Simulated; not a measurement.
# V_N (site 1) (+2) in a 120-atom cell of Be3N2 (P6_3/mmc), part 2 of 2

Aim: the structure, spin and electronic states of V_N (site 1) in Be3N2 (P6_3/mmc) with charge +2. The model is a cell of 120 host atoms with 1 N taken out.

Plane-wave PAW DFT, PBEsol; relaxation and single points of a defect supercell at fixed charge in a uniform background.

So far: The structure; Relaxing the atoms, PBEsol.

**3. Single point**

Level of this step: plane-wave PAW DFT, PBEsol; single point of a charged defect supercell on the structure relaxed with PBEsol.

The relaxed structure is kept and the sampling changed to a 2×2×2 shifted mesh. This run also reports how far each state near the gap is spread, and the spin density at the nuclei.

The sampling is now a 2×2×2 shifted mesh.

Input file qp2_M1.point/input.yaml:

```yaml
crystal:
  checkpoint: "../qp2_M1.relax.run"
  host: checkpoint
total_charge: 2
basis:
  ecutwfc: 420
  xc_grid: 2
hamiltonian:
  xc: pbesol
kpoints:
  mp_grid: { grid: [2, 2, 2], shift: [0.5, 0.5, 0.5] }
magnetization:
  spin_polarized: true
  initial_magnetization: 1
  spin_locking: { lock_magnetization: hard }
scf:
  occupations: { method: fermi_dirac, width: 0.01 }
  max_iter: 100
output:
  forces: true
  eigenvalues: true
  charged_corrections:
    epsilon: [4.54, 4.54, 5.47]
    static_epsilon: [11.71, 11.71, 32.82]
    defect_position: [0.5, 0.5, 0.5]
  eigenstates: { localisation: true }
  populations: true
  efg: {}
checkpoint:
  read: "../qp2_M1.relax.run"
  write: "../qp2_M1.point.run"
  compress: false
  write_wavefunctions: false
  write_every: 100000
```

Command:

```console
$ dft run input.yaml --threads 4 --pin off --max-ram 7536MiB --backend cpu --events-out ev --progress --plain --runs-dir out
```

Numbers of over 12 decimals in the logs are rounded to 6 here.

Output:

```text
[...]
crystal.checkpoint: the structure is that of <dir>, a `relax` run, at its step 6: its result, under pbesol at a charge of 2 e; 119 atoms read, 0 with a starting moment; crystal.structure_sha256 for this input is
[...]
Crystal: 119 atoms, lattice volume = 812.349 Å³
Basis set: ecut = 420 eV, 15933 PW (Γ), exchange–correlation on 144×144×144 points (8 copies of the dense FFT grid, shifted against one another)
Bands: 308, of which v1, the nominal top of the filled ones, is band 189 counted from 1 (188 counted from 0)
Symmetry: 1 space group operations
[...]
k-points: 4 of 8 (time reversal used)
[...]
Starting moments: Σ|m| = 1 μB on 119 of 119 sites; this step starts from the density that it was given
[...]
iter 1 solved again at ethr=2.28e-7 eV; its pass at ethr=3.10e-3 eV (dr2=8.60e-4 eV) is discarded
[...]
SCF iter   7: F=-24441.993160 eV  HF=-24441.993160 eV  |F-HF|=2.11e-10  |Δ(HF+E_count)|=   1.17e-9  Δρ=1.83e-7 (↑1.37e-7 ↓1.83e-7)  dr2=5.56e-10  dr2_m=1.00e-10  M=1.000 μB ∫|m|=1.027 μB  ethr=3.84e-12  ⟨swp⟩=3.1  Hψ=4726  notcnv=0
SCF 1 converged in 7 iterations: F = -24441.993160 eV  dr2 = 5.56e-10
[...]
SCF converged after 7 iterations
Stability checked in part: among states of this total moment the steps that led to this state did not find it unstable. No probe was made; neither looks for a lower state of another moment (fixed_total_moment; see scf.lower_state_search)
Magnetization: 1.0000 μB (189.0000 up, 188.0000 down)
Absolute magnetization: 1.0276 μB (∫|ρ↑−ρ↓|, with the PAW one-centre terms)
[...]
Per-site moments (μB) at R_I (Å): [(4.071081905800635e-5, 0.686216), (-1.4510697087679547e-5, 0.685375), (4.032749593099758e-5, 0.686196), [... 116 left out ...]
Free energy (F): -24441.993160 eV
[...]
Internal energy: -24441.993160 eV  (E = F + TS)
E sigma→0 (E₀):  -24441.993160 eV
Fermi energy:    8.693689 (↑ 9.965857, ↓ 8.322722) eV
[...]
--- Forces (eV/Å), atoms counted from 1 ---
  atom   1  Be    -0.00062903    -0.00599727     0.00057660
  atom   2  Be     0.00016901    -0.00641961    -0.00448511
  [... 3 atoms left out ...]
  atom   6  Be     0.00105340    -0.00745169    -0.00148267
  [... 16 atoms left out ...]
  atom  23  N      0.00650845     0.00784233     0.00124442
  atom  24  N     -0.00496951     0.00072941     0.00145111
  [... 17 atoms left out ...]
  atom  42  Be    -0.00884225    -0.01598100    -0.00221148
  [... 27 atoms left out ...]
  atom  70  Be     0.00303982    -0.01627361    -0.00145535
  [... 23 atoms left out ...]
  atom  94  Be    -0.00758740     0.01761397     0.00387488
  atom  95  Be     0.00797606     0.01670057     0.00240014
  [... 5 atoms left out ...]
  atom 101  Be     0.00084156     0.01176799    -0.00178360
  [... 1 atom left out ...]
  atom 103  Be     0.00059737     0.00261309    -0.01191727
  [... 2 atoms left out ...]
  atom 106  Be     0.00022017    -0.00199598     0.01335750
  [... 13 atoms left out ...]
  max |Σ_I F_I| component: 1.47e-5 eV/Å
--- PAW observables at the nuclei: V_zz in 10²¹ V/m², potentials from the cell's mean, atoms counted from 1 ---
  [... 10 lines on atoms farther from the defect left out ...]
  atom   6  Be V_zz =    +0.905226   η = 0.3812   by run symmetry: allowed
            electrostatic potential = -243.618769 V   contact ρ = 235.904237 e/Å³   contact ρ_s (e/Å³): all electrons +0.003420, valence +0.022089
  [... 32 lines on atoms farther from the defect left out ...]
  atom  23  N  V_zz =    -1.789966   η = 0.1495   by run symmetry: allowed
[...]
atom  24  N  V_zz =    -1.790817   η = 0.1480   by run symmetry: allowed
[...]
atom  42  Be V_zz =    +0.903568   η = 0.3831   by run symmetry: allowed
[...]
atom  70  Be V_zz =    +0.905225   η = 0.3822   by run symmetry: allowed
[...]
atom  94  Be V_zz =    +0.902690   η = 0.3824   by run symmetry: allowed
[...]
atom  95  Be V_zz =    +0.903404   η = 0.3825   by run symmetry: allowed
[...]
atom 101  Be V_zz =    +0.903692   η = 0.3821   by run symmetry: allowed
[...]
atom 103  Be V_zz =    +1.280143   η = 0.0009   by run symmetry: allowed
[...]
atom 106  Be V_zz =    +1.279881   η = 0.0008   by run symmetry: allowed
[...]
F Makov-Payne    = n/a  (the rows are of the electrons' constant alone; dft place-levels tells what screens the charge)
[...]
--- Band table (eV; the first three rows and the last of 8) ---
[...]
[... further k-points left out ...]
--- Löwdin populations: 119 sites ---
  site symbol       q [e]    m [muB]
     0     Be      0.5188     0.0000
     1     Be      0.5182     0.0000
  [... 3 atoms left out ...]
     5     Be      0.5687     0.0463
  [... 16 atoms left out ...]
    22      N      6.7816     0.0216
    23      N      6.7816     0.0215
  [... 17 atoms left out ...]
    41     Be      0.5688     0.0465
  [... 27 atoms left out ...]
    69     Be      0.5686     0.0463
  [... 23 atoms left out ...]
    93     Be      0.5690     0.0467
    94     Be      0.5689     0.0466
  [... 5 atoms left out ...]
   100     Be      0.5690     0.0465
  [... 1 atom left out ...]
   102     Be      0.5362     0.0053
  [... 2 atoms left out ...]
   105     Be      0.5362     0.0053
  [... 13 atoms left out ...]
  spilling = 0.049844 (of n_electrons = 377.000000)
```

Elapsed: 5 min, on 4 threads of Arm Neoverse V1, shared host; peak memory 5.1 GiB; 18 min of CPU time.

In the SCF lines HF is the Harris–Foulkes energy and dr2 the Hartree energy of the density residual, in eV; the loop may stop once dr2 is under the threshold and the program's other checks hold. Hψ counts applications of the Hamiltonian.

Under PBEsol at a 2×2×2 shifted mesh the largest force component on this structure is 0.04 eV/Å.

States next to the filling edge at the first k-point, on the run's own zero (eigenstates.tsv). The participation number counts the atoms that a state is spread over, of 119; bands count from 0.

| spin | band | energy (eV) | occupation | participation | largest share on | share |
| --- | --- | --- | --- | --- | --- | --- |
| down | 182 | 7.072 | 1.00 | 58.5 | N49 | 0.03 |
| down | 183 | 7.151 | 1.00 | 48.6 | N26 | 0.04 |
| down | 184 | 7.195 | 1.00 | 62.4 | N28 | 0.03 |
| down | 185 | 7.230 | 1.00 | 60.3 | N26 | 0.03 |
| down | 186 | 7.257 | 1.00 | 53.9 | N88 | 0.03 |
| down | 187 | 7.530 | 1.00 | 59.3 | N26 | 0.03 |
| down | 188 | 9.073 | 0.00 | 20.4 | Be94 | 0.08 |
| down | 189 | 11.803 | 0.00 | 45.5 | Be6 | 0.07 |
| down | 190 | 12.103 | 0.00 | 34.8 | Be70 | 0.07 |
| down | 191 | 12.173 | 0.00 | 26.6 | Be103 | 0.09 |
| down | 192 | 12.217 | 0.00 | 104.8 | Be13 | 0.01 |
| up | 183 | 7.142 | 1.00 | 48.4 | N26 | 0.04 |
| up | 184 | 7.184 | 1.00 | 61.9 | N28 | 0.03 |
| up | 185 | 7.224 | 1.00 | 60.5 | N26 | 0.03 |
| up | 186 | 7.251 | 1.00 | 53.6 | N88 | 0.03 |
| up | 187 | 7.523 | 1.00 | 58.9 | N26 | 0.03 |
| up | 188 | 8.401 | 1.00 | 22.8 | Be94 | 0.08 |
| up | 189 | 11.576 | 0.00 | 29.4 | Be6 | 0.09 |
| up | 190 | 11.809 | 0.00 | 18.3 | Be70 | 0.11 |
| up | 191 | 11.906 | 0.00 | 23.1 | Be103 | 0.09 |
| up | 192 | 12.205 | 0.00 | 105.3 | Be13 | 0.01 |
| up | 193 | 12.223 | 0.00 | 85.1 | Be107 | 0.02 |

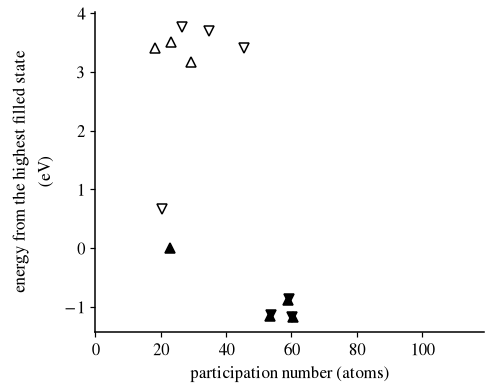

States next to the filling edge at the first k-point: energy against spread. Filled marks are occupied, open marks empty; triangles up and down are the spins.

Under PBEsol at the first k-point of a 2×2×2 shifted mesh, the highest filled state is spin up, spread over 23 of 119 atoms, and the lowest empty one, 0.67 eV above it, is spin down, spread over 20 of 119 atoms.

Löwdin populations of the atoms near the centre, and their excess over far atoms of the same element, which can also hold differences between inequivalent host sites (the log counts sites from 0):

| atom | distance from the centre (Å) | electrons | excess |
| --- | --- | --- | --- |
| Be42 | 2.04 | 0.569 | 0.051 |
| Be70 | 2.04 | 0.569 | 0.050 |
| Be101 | 2.04 | 0.569 | 0.051 |
| Be94 | 2.04 | 0.569 | 0.051 |
| Be6 | 2.04 | 0.569 | 0.051 |
| Be95 | 2.04 | 0.569 | 0.051 |
| Be103 | 2.42 | 0.536 | 0.018 |
| Be106 | 2.42 | 0.536 | 0.018 |

The atoms' spheres hold 0.30 of the 1 μB, none over 0.02 μB.

Isotropic hyperfine couplings from the contact spin densities (Fermi contact term with core polarisation, no dipolar part), the largest:

| atom | isotope | distance from the centre (Å) | contact spin density (e/Å³) | A (MHz) |
| --- | --- | --- | --- | --- |
| Be106 | 9Be | 2.42 | 0.0593 | -5.5 |
| Be103 | 9Be | 2.42 | 0.0593 | -5.5 |
| N109 | 14N | 4.85 | 0.105 | 5.0 |
| N53 | 14N | 5.67 | 0.0850 | 4.1 |
| N84 | 14N | 5.67 | 0.0850 | 4.1 |
| N117 | 14N | 2.93 | 0.0285 | 1.4 |
| N57 | 14N | 2.92 | 0.0285 | 1.4 |
| N118 | 14N | 2.93 | 0.0285 | 1.4 |
| N85 | 14N | 2.92 | 0.0285 | 1.4 |
| N115 | 14N | 2.92 | 0.0285 | 1.4 |

From the caveats of place-levels on the PBEsol run of this state at a 2×2×2 shifted mesh, each cut to its opening words:

- charge +2 (1 μB): it parts from the run at its places by a charge that spreads by about 2 Å along one vector (1.5 Å or more is wide), by its potential at epsilon [4.54, 4.54, [...]
- charge +2 (1 μB): its alignment with the host at atomic sites is doubtful: the mean over the far sites moves by +0.0514 eV from their farther parts to their nearer, more than [...]

**4. Summary of results**

```json
{
 "charge": "+2",
 "total moment": "1.00 μB, locked in the input",
 "energy gained in the first finished relaxation of this state as set up": "4.28 eV, from the randomly displaced start",
 "largest displacement from the ideal sites": "0.24 Å",
 "atoms nearest to the centre": "Be 2.04, Be 2.04, Be 2.04, Be 2.04, Be 2.04, Be 2.04 Å",
 "highest filled state at the first k-point": "spin up, spread over 23 of 119 atoms",
 "lowest empty state at the first k-point": "0.67 eV above it, spin down, spread over 20 of 119 atoms",
 "largest contact hyperfine coupling": "-5.5 MHz (9Be, Be106)"
}
```

What this shows: At charge +2 the cell relaxes by 4.28 eV from its start (a figure that depends in part on that start) in its first finished relaxation; after the last one (PBEsol) atoms stand up to 0.24 Å from the ideal sites; at the first k-point the highest filled state is spread over 23 of 119 atoms and the lowest empty one lies 0.67 eV above it. place-levels (PBEsol) holds charge +2 at 1 μB, and puts (+3/+2) at 0.46 eV (no change of the lowest state) and (+2/+1) at 0.34 eV (no change of the lowest state) above the valence top, with a gap of 3.25 eV. The energy fell by 4.280 eV from the randomly displaced start; against the sites as typed, Be6 ends farthest off, by 0.24 Å, once the mean shift is taken out. Against a neutral run at the same places, place-levels reads the difference in charge as wide (2.03 Å where it is widest against the cell, wide from 1.47 Å); the carrier so read can be that of either run. What this leaves open: PBEsol makes the gap too small and tends to spread out bound carriers.

[Logs are printed without paths, hosts, clocks, repeated set-up lines and the standing remarks that a program may print on its own settings, such as how far it seeks lower states.]

[Hosts, paths, dates, database ids (printed as entryN), source tags and the programs' standing remarks are cut or masked in the printed files.]

[A defect's name tells the site on which it was built; relaxed atoms can leave that site.]

[For some hosts the program warned that the k-mesh of the response run may be too coarse for force constants and the static dielectric constant; such warnings are not shown here.]
